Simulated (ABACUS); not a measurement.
## Run report: Rh, single-point calculation at one volume of an equation of state

- system: Rh (Fm-3m, 1 atom in the cell)
- method: Kohn-Sham DFT of a periodic cell, rSCAN, SG15 ONCV 1.2 PBE, no spin polarisation (ABACUS 3.10.1)

The structure derives from an entry of the Crystallography Open Database. It belongs to a series of runs on one base structure; here: volume scaled by 0.94.

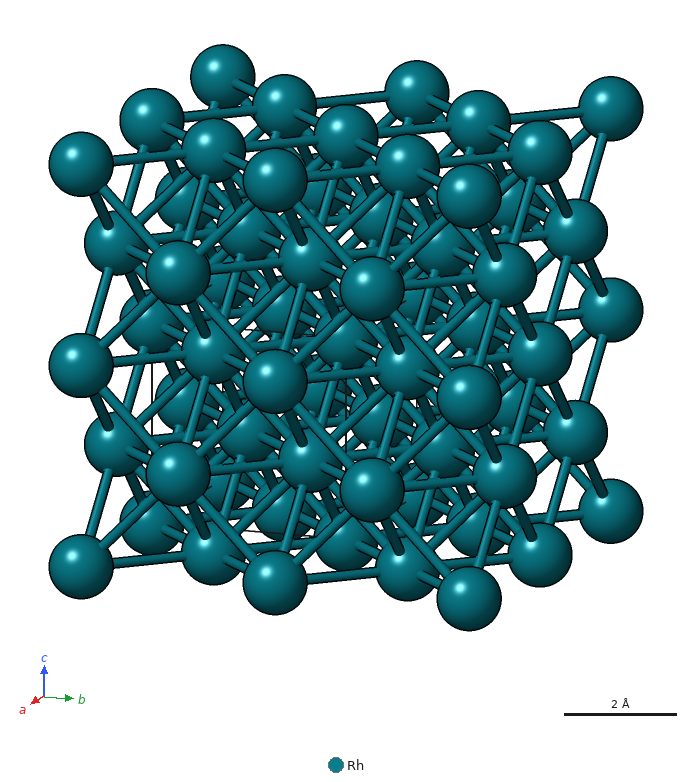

*The structure (ball-and-stick view of the cell 4 times as large as that of the calculation, set on its symmetry axes, repeated 2 × 2 × 2, seen slightly off an axis).*

**Input file**
```
INPUT_PARAMETERS
suffix              Rh
calculation         scf
basis_type          pw
pseudo_dir          ./
symmetry            1
dft_functional      MGGA_X_RSCAN+MGGA_C_RSCAN
ecutwfc             103
pseudo_rcut         10
nspin               1
nbands              13
ks_solver           dav
smearing_method     fd
smearing_sigma      0.00367493
scf_thr             1e-08
scf_nmax            100
mixing_type         broyden
mixing_beta         0.7
cal_force           1
cal_stress          1
mixing_tau          1
kpar                4
```

**File STRU**
```
ATOMIC_SPECIES
Rh 102.9055 Rh_ONCV_PBE-1.2.upf

LATTICE_CONSTANT
1.8897261246

LATTICE_VECTORS
0.0000000000 1.8591074964 1.8591074964
1.8591074964 0.0000000000 1.8591074964
1.8591074964 1.8591074964 0.0000000000

ATOMIC_POSITIONS
Direct

Rh
0.0
1
0.0000000000 0.0000000000 0.0000000000 1 1 1
```

**File KPT**
```
K_POINTS
0
Gamma
8 8 8 0 0 0
```

Hardware: 4 threads of Intel Xeon (Granite Rapids), 128 GiB of memory available, shared host.

Run as:
```bash
OMP_NUM_THREADS=1 mpirun -np 4 abacus > log
```

**What the program printed**
```
ABACUS v3.10.1

               Atomic-orbital Based Ab-initio Computation at UStc

 ------------------------------------------------------------------------------------

 READING GENERAL INFORMATION
                           global_out_dir = OUT.Rh/
                           global_in_card = INPUT
                               pseudo_dir = ./
                              orbital_dir =
                                    DSIZE = 4
                                    GSIZE = 1

 READING UNITCELL INFORMATION
                                    ntype = 1
                  lattice constant (Bohr) = 1.88973
              lattice constant (Angstrom) = 1

 READING ATOM TYPE 1
                               atom label = Rh
                      L=0, number of zeta = 1
                      L=1, number of zeta = 1
                      L=2, number of zeta = 1
             number of atom for this type = 1

                        TOTAL ATOM NUMBER = 1
DIRECT COORDINATES
    atom                   x                   y                   z     mag                  vx                  vy                  vz
taud_Rh1            0.0000000000        0.0000000000        0.0000000000  0.0000        0.0000000000        0.0000000000        0.0000000000

                          Volume (Bohr^3) = 86.7242
                             Volume (A^3) = 12.8512

 Lattice vectors: (Cartesian coordinate: in unit of a_0)
                   +0            +1.85911            +1.85911
             +1.85911                  +0            +1.85911
             +1.85911            +1.85911                  +0
 Reciprocal vectors: (Cartesian coordinate: in unit of 2 pi/a_0)
            -0.268946           +0.268946           +0.268946
            +0.268946           -0.268946           +0.268946
            +0.268946           +0.268946           -0.268946
 The esolver type has been set to : ksdft_pw

                PAO radial cut off (Bohr) = 10

 Read in pseudopotential file is Rh_ONCV_PBE-1.2.upf
                     pseudopotential type = NC
          exchange-correlation functional = PBE
                 nonlocal core correction = 0
                        valence electrons = 17
                                     lmax = 2
                           number of zeta = 0
                     number of projectors = 6
                           L of projector = 0
                           L of projector = 0
                           L of projector = 1
                           L of projector = 1
                           L of projector = 2
                           L of projector = 2
 XC functional updated to : MGGA_X_RSCAN+MGGA_C_RSCAN
          exchange-correlation functional = MGGA_X_RSCAN+MGGA_C_RSCAN
     initial pseudo atomic orbital number = 0

 SETUP THE ELECTRONS NUMBER
            electron number of element Rh = 17
      total electron number of element Rh = 17
            AUTOSET number of electrons:  = 17
                           occupied bands = 9
                                   NBANDS = 13
                                   NLOCAL = 9

%%%%%%%%%%%%%%%%%%%%%%%%%%%%%%%%%%%%%%%%%%%%%%%%%%%%%%%%%%%%%%%%%%%%%%%%%%%%%%%%%%%%%%%%%%%%%%%%%%%%%%%%%%
 Warning: the number of valence electrons in pseudopotential > 9 for Rh: [Kr] 4d8 5s1
 Pseudopotentials with additional electrons can yield (more) accurate outcomes, but may be less efficient.
 If you're confident that your chosen pseudopotential is appropriate, you can safely ignore this warning.
%%%%%%%%%%%%%%%%%%%%%%%%%%%%%%%%%%%%%%%%%%%%%%%%%%%%%%%%%%%%%%%%%%%%%%%%%%%%%%%%%%%%%%%%%%%%%%%%%%%%%%%%%%

 SETUP THE PLANE WAVE BASIS
 energy cutoff for charge/potential (unit:Ry) = 412
            fft grid for charge/potential = [ 36, 36, 36 ]
                        fft grid division = [ 1, 1, 1 ]
        big fft grid for charge/potential = [ 36, 36, 36 ]
                                     nbxx = 46656
                                     nrxx = 46656

 SETUP PLANE WAVES FOR CHARGE/POTENTIAL
                    number of plane waves = 12195
                         number of sticks = 703

 PARALLEL PW FOR CHARGE/POTENTIAL
     PROC   COLUMNS(POT)             PW
        1            703          12195
 --------------- sum -------------------
        1            703          12195
                            number of |g| = 173
                                  max |g| = 37.251
                                  min |g| = 0

----------- Double Check Mixing Parameters Begin ------------
mixing_type: broyden
mixing_beta: 0.7
mixing_gg0: 1
mixing_gg0_min: 0.1
mixing_ndim: 8
----------- Double Check Mixing Parameters End ------------

 LATTICE VECTORS: (CARTESIAN COORDINATE: IN UNIT OF A0)
                   +0            +1.85911            +1.85911
             +1.85911                  +0            +1.85911
             +1.85911            +1.85911                  +0
                       right hand lattice = 1
                                   NORM_A = 2.62918
                                   NORM_B = 2.62918
                                   NORM_C = 2.62918
                           ALPHA (DEGREE) = 60
                           BETA  (DEGREE) = 60
                           GAMMA (DEGREE) = 60

 The lattice vectors have been changed (STRU_SIMPLE.cif)

(for optimal symmetric configuration:)
                             BRAVAIS TYPE = 3
                     BRAVAIS LATTICE NAME = 03. Cubic F (face-centered)
                                    ibrav = 3
                                    IBRAV = 3
                                  BRAVAIS = FACE CENTERED CUBIC
                       LATTICE CONSTANT A = 3.71821
Original cell was already a primitive cell.
                        ROTATION MATRICES = 48
              PURE POINT GROUP OPERATIONS = 48
                   SPACE GROUP OPERATIONS = 48
                              POINT GROUP = O_h
               POINT GROUP IN SPACE GROUP = O_h

 SETUP K-POINTS
                                    nspin = 1
                   Input type of k points = Monkhorst-Pack(Gamma)
                                   nkstot = 512
                       right hand lattice = 1
(for reciprocal lattice: )
                             BRAVAIS TYPE = 2
                     BRAVAIS LATTICE NAME = 02. Cubic I (body-centered)
                                    ibrav = 2
                       right hand lattice = 1
(for k-lattice: )
                             BRAVAIS TYPE = 2
                     BRAVAIS LATTICE NAME = 02. Cubic I (body-centered)
                                    ibrav = 2
                       right hand lattice = 1
                        ROTATION MATRICES = 48
                               nkstot_ibz = 29
K-POINTS REDUCTION ACCORDING TO SYMMETRY
     IBZ    DIRECT_X    DIRECT_Y    DIRECT_Z  WEIGHT  ibz2bz
       1  0.00000000  0.00000000  0.00000000  0.0020       0
       2  0.12500000  0.12500000  0.12500000  0.0156       1
       3  0.25000000  0.25000000  0.25000000  0.0156       2
       4  0.37500000  0.37500000  0.37500000  0.0156       3
       5  0.50000000  0.50000000  0.50000000  0.0078       4
       6  0.12500000  0.12500000  0.00000000  0.0117       9
       7  0.25000000  0.25000000  0.12500000  0.0469      10
       8  0.37500000  0.37500000  0.25000000  0.0469      11
       9  0.50000000  0.50000000  0.37500000  0.0469      12
      10  0.50000000  0.37500000  0.37500000  0.0469      13
      11  0.37500000  0.25000000  0.25000000  0.0469      14
      12  0.12500000  0.12500000  0.25000000  0.0234      15
      13  0.25000000  0.25000000  0.00000000  0.0117      18
      14  0.37500000  0.37500000  0.12500000  0.0469      19
      15  0.50000000  0.50000000  0.25000000  0.0469      20
      16 -0.37500000  0.37500000  0.37500000  0.0469      21
      17  0.50000000  0.25000000  0.25000000  0.0234      22
      18  0.37500000  0.37500000  0.00000000  0.0117      27
      19  0.50000000  0.50000000  0.12500000  0.0469      28
      20 -0.25000000  0.37500000  0.37500000  0.0234      29
      21  0.50000000  0.50000000  0.00000000  0.0059      36
      22  0.37500000  0.25000000  0.12500000  0.0469      83
      23  0.50000000  0.37500000  0.25000000  0.0938      84
      24  0.50000000  0.37500000 -0.37500000  0.0469      85
      25  0.50000000  0.37500000  0.12500000  0.0469      92
      26  0.50000000  0.37500000 -0.25000000  0.0938      93
      27 -0.37500000  0.37500000  0.25000000  0.0469      94
      28 -0.12500000  0.50000000  0.37500000  0.0234     101
      29  0.50000000  0.25000000 -0.25000000  0.0117     166

                               nkstot now = 29
[... K-POINTS DIRECT COORDINATES: 29 rows ...]

           k-point number in this process = 8
       minimum distributed K point number = 7
[... stars of the k points ...]

[... K-POINTS CARTESIAN COORDINATES: 8 rows ...]

[... K-POINTS DIRECT COORDINATES: 8 rows ...]

 SETUP PLANE WAVES FOR WAVE FUNCTIONS
     energy cutoff for wavefunc (unit:Ry) = 103
              fft grid for wave functions = [ 36, 36, 36 ]
                    number of plane waves = 1917
                         number of sticks = 199

 PARALLEL PW FOR WAVE FUNCTIONS
     PROC   COLUMNS(POT)             PW
        1            199           1917
 --------------- sum -------------------
        1            199           1917

 SETUP NONLOCAL PSEUDOPOTENTIALS IN PLANE WAVE BASIS
 Rh non-local projectors:
 projector 1 L=0
 projector 2 L=0
 projector 3 L=1
 projector 4 L=1
 projector 5 L=2
 projector 6 L=2
      TOTAL NUMBER OF NONLOCAL PROJECTORS = 18

 Init Non-Local PseudoPotential table :
 Init Non-Local-Pseudopotential done.

                                     npwx = 1538

 -------------------------------------------
 SELF-CONSISTENT
 -------------------------------------------
                                 init_chg = atomic

 PW ALGORITHM --------------- ION=   1  ELEC=   1--------------------------------
 Notice: Threshold on eigenvalues was too large.
 hsover_error=0.17 > DRHO=0.0183623
 Origin diag ethr = 0.01
 New diag ethr = 0.000108014

 Density error is 0.0146096069241
                          Error Threshold = 0.000108013739786
----------------------------------------------------------
     Energy           Rydberg                 eV
----------------------------------------------------------
 E_KohnSham     -217.1342205751      -2954.2626306100
 E_Harris       -218.1701870718      -2968.3576779025
 E_Fermi        1.8526051127         25.2059856764
----------------------------------------------------------

 PW ALGORITHM --------------- ION=   1  ELEC=   2--------------------------------

 Density error is 0.00375446372461
                          Error Threshold = 8.59388642594e-05
----------------------------------------------------------
     Energy           Rydberg                 eV
----------------------------------------------------------
 E_KohnSham     -217.1543783820      -2954.5368916436
 E_Harris       -216.5204575765      -2945.9119566071
 E_Fermi        1.8298305740         24.8961221806
----------------------------------------------------------

 PW ALGORITHM --------------- ION=   1  ELEC=   3--------------------------------

 Density error is 0.000148807065229
                          Error Threshold = 2.2085080733e-05
----------------------------------------------------------
     Energy           Rydberg                 eV
----------------------------------------------------------
 E_KohnSham     -217.1594335271      -2954.6056704214
 E_Harris       -217.0524243111      -2953.1497353445
 E_Fermi        1.8427736334         25.0722215382
----------------------------------------------------------

 PW ALGORITHM --------------- ION=   1  ELEC=   4--------------------------------

 Density error is 7.08193907897e-07
                          Error Threshold = 8.75335677817e-07
----------------------------------------------------------
     Energy           Rydberg                 eV
----------------------------------------------------------
 E_KohnSham     -217.1595387891      -2954.6071025832
 E_Harris       -217.1654771842      -2954.6878985941
 E_Fermi        1.8466166205         25.1245080605
----------------------------------------------------------

 PW ALGORITHM --------------- ION=   1  ELEC=   5--------------------------------

 Density error is 2.46311216416e-07
                          Error Threshold = 4.16584651704e-09
----------------------------------------------------------
     Energy           Rydberg                 eV
----------------------------------------------------------
 E_KohnSham     -217.1595433855      -2954.6071651204
 E_Harris       -217.1645301089      -2954.6750129742
 E_Fermi        1.8466143180         25.1244767331
----------------------------------------------------------

 PW ALGORITHM --------------- ION=   1  ELEC=   6--------------------------------

 Density error is 3.49297399989e-09
                          Error Threshold = 1.44888950833e-09
----------------------------------------------------------
     Energy           Rydberg                 eV
----------------------------------------------------------
 E_KohnSham     -217.1595434532      -2954.6071660414
 E_KS(sigma->0) -217.1590822701      -2954.6008913242
 E_Harris       -217.1594999922      -2954.6065747243
 E_band         -4.4109997396        -60.0147303347
 E_one_elec     -38.8419846446       -528.4723127956
 E_Hartree      32.4112581024        440.9777895412
 E_xc           -22.1500126791       -301.3663832078
 E_Ewald        -188.5778818657      -2565.7337101448
 E_entropy(-TS) -0.0009223661        -0.0125494345
 E_descf        0.0000000000         0.0000000000
 E_exx          0.0000000000         0.0000000000
 E_Fermi        1.8464367387         25.1220606423
----------------------------------------------------------

 charge density convergence is achieved
 final etot is -2954.607166 eV
 EFERMI = 25.122060642 eV

 STATE ENERGY(eV) AND OCCUPATIONS    NSPIN == 1
 1/8 kpoint (Cartesian) = 0.0000 0.0000 0.0000 (1471 pws)
       1       -56.6653     0.00390625
       2       -23.0295     0.00390625
       3       -23.0295     0.00390625
       4       -23.0295     0.00390625
       5        16.3807     0.00390625
       6        21.5712     0.00390625
       7        21.5712     0.00390625
       8        21.5712     0.00390625
       9        23.9351     0.00390625
      10        23.9351     0.00390625
      11        42.1229        0.00000
      12        48.2374        0.00000
      13        48.2374        0.00000

 2/8 kpoint (Cartesian) = 0.033618 0.033618 0.033618 (1516 pws)
       1       -56.6423      0.0312500
       2       -23.1757      0.0312500
       3       -23.0490      0.0312500
       4       -23.0490      0.0312500
       5        17.0474      0.0312500
       6        21.3049      0.0312500
       7        21.8172      0.0312500
       8        21.8172      0.0312500
       9        23.8188      0.0312500
      10        23.8188      0.0312500
      11        43.0645        0.00000
      12        45.4555        0.00000
      13        49.2386        0.00000

 3/8 kpoint (Cartesian) = 0.067237 0.067237 0.067237 (1531 pws)
       1       -56.5865      0.0312500
       2       -23.5216      0.0312500
       3       -23.0957      0.0312500
       4       -23.0957      0.0312500
       5        18.2728      0.0312500
       6        21.4975      0.0312500
       7        21.9716      0.0312500
       8        21.9716      0.0312500
       9        24.1317      0.0312500
      10        24.1317      0.0312500
      11        41.5291        0.00000
      12        43.9894        0.00000
      13        51.6332        0.00000

 4/8 kpoint (Cartesian) = 0.10085 0.10085 0.10085 (1516 pws)
       1       -56.5303      0.0312500
       2       -23.8583      0.0312500
       3       -23.1420      0.0312500
       4       -23.1420      0.0312500
       5        18.3274      0.0312500
       6        21.6368      0.0312500
       7        21.6368      0.0312500
       8        23.9299      0.0312500
       9        25.1883     0.00656737
      10        25.1883     0.00656737
      11        37.4069        0.00000
      12        42.4448        0.00000
      13        49.8352        0.00000

 5/8 kpoint (Cartesian) = 0.13447 0.13447 0.13447 (1538 pws)
       1       -56.5068      0.0156250
       2       -23.9953      0.0156250
       3       -23.1610      0.0156250
       4       -23.1610      0.0156250
       5        18.1616      0.0156250
       6        21.4531      0.0156250
       7        21.4531      0.0156250
       8        25.7660    3.98865e-08
       9        25.7660    3.98865e-08
      10        25.9509    9.88447e-10
      11        34.8408    5.99591e-87
      12        41.6262        0.00000
      13        48.3322        0.00000

 6/8 kpoint (Cartesian) = 0.0000 0.0000 0.067237 (1515 pws)
       1       -56.6347      0.0234375
       2       -23.1711      0.0234375
       3       -23.0818      0.0234375
       4       -23.0818      0.0234375
       5        17.2730      0.0234375
       6        20.9703      0.0234375
       7        22.0626      0.0234375
       8        22.0626      0.0234375
       9        23.3143      0.0234375
      10        24.1704      0.0234375
      11        43.4642        0.00000
      12        46.3428        0.00000
      13        48.2461        0.00000

[... levels at 2 further k points ...]

------------------------------------------------------------------------------------------
 TOTAL-FORCE (eV/Angstrom)
------------------------------------------------------------------------------------------
                       Rh1         0.0000000000         0.0000000000         0.0000000000
------------------------------------------------------------------------------------------

----------------------------------------------------------------
 TOTAL-STRESS (KBAR)
----------------------------------------------------------------
       195.6092555090         0.0000000000         0.0000000000
         0.0000000000       195.6092555090        -0.0000000000
         0.0000000000        -0.0000000000       195.6092555090
----------------------------------------------------------------
 TOTAL-PRESSURE: 195.609256 KBAR

 --------------------------------------------
 !FINAL_ETOT_IS -2954.6071660414422695 eV
 --------------------------------------------
```

**Results in brief**

| quantity | value |
| --- | --- |
| outcome | converged |
| space group (tolerance 0.01 Å) | Fm-3m (225) |
| electrons treated | 17 |
| free energy | −2954.6072 eV |
| Fermi energy | 25.122 eV |
| gap on the k-point mesh | none (metallic) |
| pressure | 19.56 GPa |
| largest force (length of the vector) | under 0.001 eV/Å |
| wall time | 8.2 s (CPU time 32 s) |
| peak memory | 0.36 GiB |

**Remarks**

The cell is under a pressure of 19.6 GPa at this level, so it is not at its equilibrium volume.
